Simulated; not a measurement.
## Sr2CrSbO6: exchange against strain, a fit and a prediction

One exchange coupling of Sr2CrSbO6 was computed for several values of isotropic strain. Fit a simple law to all rows but one, and predict the row left out.

Calculated with an electronic-structure code; LDA with U = 3.5 eV on Cr d; plane-wave spin-polarised DFT, collinear, default PAW files, exchange couplings from one run's states.

## 1. Starting point

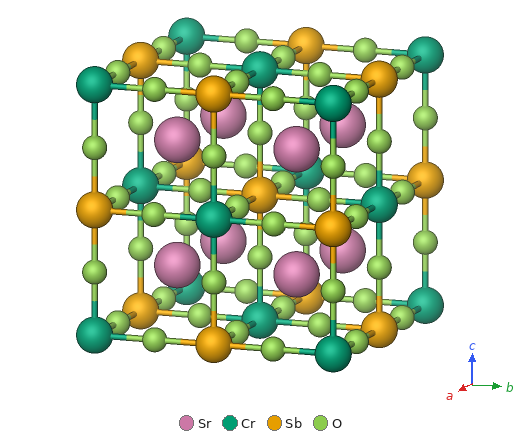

The starting structure, seen slightly off an axis (strontium pink, chromium teal, antimony orange, oxygen green). This picture shows the conventional cell, with its axes. Some periodic images of atoms are drawn too.

## 2. The reference run

input.yaml reads:

```yaml
crystal:
  lattice:
    - [0.0, 3.9988962, 3.9988962]
    - [3.9988962, 0.0, 3.9988962]
    - [3.9988962, 3.9988962, 0.0]
  atoms:
    - { symbol: Sr, position: [0.25, 0.25, 0.25] }
    - { symbol: Sr, position: [0.75, 0.75, 0.75] }
    - { symbol: Cr, position: [0.0, 0.0, 0.0], spin: 2.5 }
    - { symbol: Sb, position: [0.5, 0.5, 0.5] }
    - { symbol: O, position: [0.74843302, 0.25156698, 0.25156698] }
    - { symbol: O, position: [0.25156698, 0.74843302, 0.74843302] }
    - { symbol: O, position: [0.25156698, 0.74843302, 0.25156698] }
    - { symbol: O, position: [0.74843302, 0.25156698, 0.74843302] }
    - { symbol: O, position: [0.25156698, 0.25156698, 0.74843302] }
    - { symbol: O, position: [0.74843302, 0.74843302, 0.25156698] }
magnetization:
  spin_polarized: true
kpoints:
  mp_grid: { grid: [6, 6, 6] }
  band_path:
    path:
      - [0.0, 0.0, 0.0]
      - [0.5, 0.0, 0.5]
      - [0.625, 0.25, 0.625]
      - [0.375, 0.375, 0.75]
      - [0.0, 0.0, 0.0]
      - [0.5, 0.5, 0.5]
      - [0.5, 0.25, 0.75]
    npoints: 11
hamiltonian:
  xc: lda
  hubbard:
    sites: [{ species: Cr, l: d, u_eff: 3.5, starting_ns: occupation_matrices }]
    projectors: ortho-atomic
scf:
  occupations: { method: fermi_dirac, width: 0.05 }
  lower_state_search: "off"
output:
  write_bands: true
  eigenstates:
    nscf_kmesh: { grid: [6, 6, 6] }
    top_band: c86
    exchange_couplings: { magnetic: [{ species: Cr }] }
checkpoint:
  read: ground.run
```

The run is started by

```bash
$ dft run input.yaml --threads 4 --pin off --max-ram 15360MiB --backend cpu --events-out ev --progress --plain --runs-dir out
```

Numbers of over 12 decimals in the logs are rounded to 6 here.

The program printed:

```text
[...]
k-point 0 ↑: bands = [... 39 lower, 8.6758, 8.6758, 9.2599, 9.2599, 9.2599, 12.3049, 13.0357, 13.0357, ... 7 higher]
  k-point 1 ↑: bands = [... 39 lower, 8.8891, 8.8891, 9.0479, 9.0479, 9.1752, 12.7520, 12.8024, 12.8024, ... 7 higher]
  k-point 2 ↑: bands = [... 39 lower, 8.7199, 8.7758, 8.9577, 9.0416, 9.0416, 12.4346, 12.4346, 13.5509, ... 7 higher]
  k-point 15 ↓: bands = [... 39 lower, 8.3465, 8.9834, 12.2624, 13.5178, 13.7397, 13.8859, 14.4760, 16.3080, ... 7 higher]
Occupation matrices written to <dir>
[key lines of the parts left out:]
SCF converged after 11 iterations
Magnetization: 3.0000 μB (44.0000 up, 41.0000 down)
Free energy (F): -19884.685980 eV
Fermi energy:    10.119342 eV
```

The job ended after 73 s (4 threads of Arm Neoverse V2, shared host; peak memory 1.7 GiB; 4.8 min of CPU time).

The state is ferromagnetic, the couplings are taken by the formula for constrained moments, and E = −Σ J_ij e_i·e_j over ordered pairs of unit vectors. The series follows the Cr–Cr pairs at 5.66 Å that are the strongest in this run. The other runs scale the cell and the atoms with it by 1 + ε, without relaxing, and converge the same order anew.

## 3. The series

| strain ε (%) | J (meV) | mean-field temperature (K) | largest moment (μB) | cheapest rotation on the mesh | gap |
| --- | --- | --- | --- | --- | --- |
| -4 | -0.7484 | 22.3 | 2.34 | negative | open |
| -2 | ? | ? | ? | ? | ? |
| 0 | -0.5614 | 16.7 | 2.45 | negative | open |
| +2 | -0.5128 | 15.2 | 2.51 | negative | open |
| +4 | -0.4519 | 13.2 | 2.57 | negative | open |

The cheapest rotation is the lowest energy of a small turn of the moments; a negative one marks a state that is not the lowest by its couplings. Wanted: J at strain ε = -2 %.

## 4. The fit

J is a net of several terms, and no law is assured; as a first guess try a power of the distance, |J| ∝ d^(−n), a straight line of ln|J| against ln(1 + ε): ln|J| = a + b ln(1 + ε), with n = −b.

| x = ln(1 + ε) | y = ln\|J\| | x − x̄ | y − ȳ | fit |
| --- | --- | --- | --- | --- |
| -0.04082 | -0.2898 | -0.0454 | 0.293 | -0.2989 |
| 0 | -0.5773 | -0.00455 | 0.00500 | -0.5539 |
| 0.01980 | -0.6679 | 0.0153 | -0.0855 | -0.6776 |
| 0.03922 | -0.7943 | 0.0347 | -0.212 | -0.7989 |

With x̄ = 0.004550 and ȳ = -0.5823, least squares gives b = Σ(x − x̄)(y − ȳ)/Σ(x − x̄)² = -6.246 and a = ȳ − b x̄ = -0.5539. At x = -0.02020 the line gives y = -0.4277, so J = -0.652 meV.

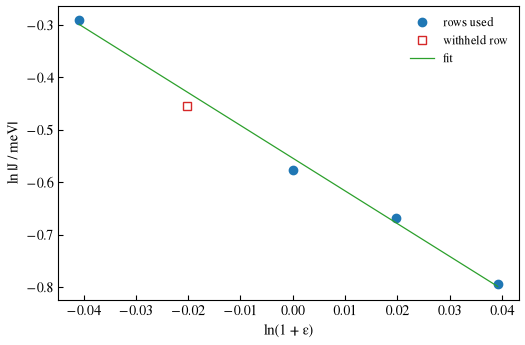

The straight-line fit, with the withheld run beside it.

## 5. Results

* J predicted by the fit: -0.652 meV
* J of the withheld run: -0.634 meV
* mean-field temperature of the withheld run: 18.9 K
* largest moment of the withheld run: 2.39 μB
* its cheapest rotation and gap: negative, open

The fit predicts -0.652 meV, and the withheld run gave -0.634 meV: a miss of 2.8 %. The line holds the rows used within 3 % of J. The mean exponent is n = 6.2; between neighbouring rows it runs from 4.6 to 7.0. In 5 of the 5 runs the program gave no Tyablikov temperature (state not lowest). In every row the state is not the lowest by its own couplings, so another order may lie lower. Where the cheapest rotation is negative the state is not the lowest by its own couplings, or nearly so, and the mean-field temperature can be that of another order; the fit is made on J alone.

Caveats: Computed site moments are counted inside spheres whose size follows the cell. Atoms were strained with the cell and not relaxed. Temperatures are mean-field values for classical spins, which lie above the model's own transition. The cell is a computed entry of a database, at its computed volume; whether it is the phase that this substance takes at low temperature was not checked, so the results belong to this structure alone. The program's own search for lower states was off in the run that this rests on.

[Logs and program files are shortened in this print: banners, set-up blocks, solver, clock and traceback lines can be left out without a mark of their own.]

[Logs are printed without paths, hosts, clocks, repeated set-up lines and the standing remarks that a program may print on its own settings, such as how far it seeks lower states.]

[Hosts, paths, dates, database ids (printed as entryN), source tags and the programs' standing remarks are cut or masked in the printed files.]

[Where a cell is said to come from a database of computed structures, the database is the Materials Project.]
